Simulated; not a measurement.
# Nb on the Y site in YF₃: how the atoms around it move

Nb on the Y site in YF₃, a crystal with space group Pnma: neutral, in a supercell of 64 atoms whose total spin moment was set to 2 μB. The atoms were relaxed with PBEsol.

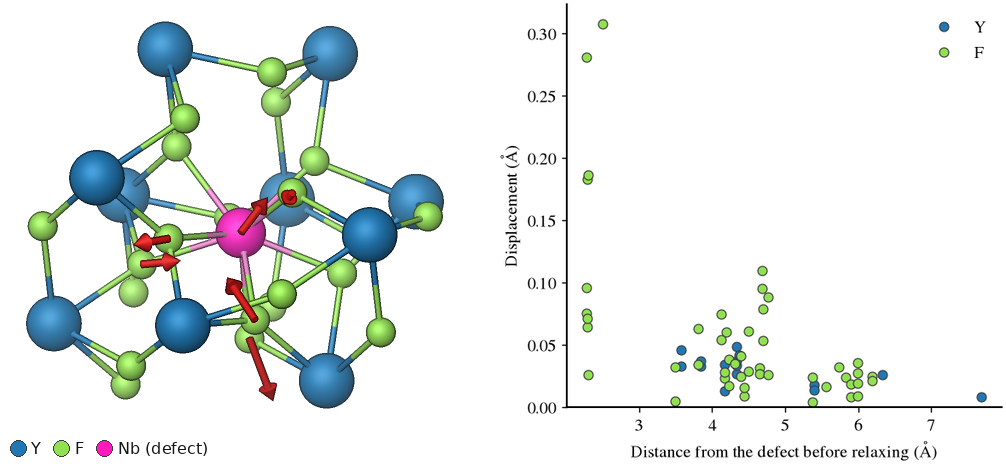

Left: the surroundings of the defect before relaxing, with arrows 5 times as long as the displacements. Right: how far each other atom moves.

The nearest neighbours of the Nb atom are nine F. Some of them move toward it and others away: F from 2.28–2.50 Å to 2.09–2.89 Å. Nb itself leaves the site's centre by 0.21 Å. The largest displacement of another atom is 0.31 Å; beyond 4.4 Å, half the shortest distance between a defect and its periodic image, no atom moves by more than 0.11 Å.

Run time: 2.5 min on 4 threads of Arm Neoverse V2, shared host (relaxation of atoms, PBEsol, spin-polarised, Y15NbF48, 64 atoms, k-mesh 1×1×1, cutoff 420 eV).
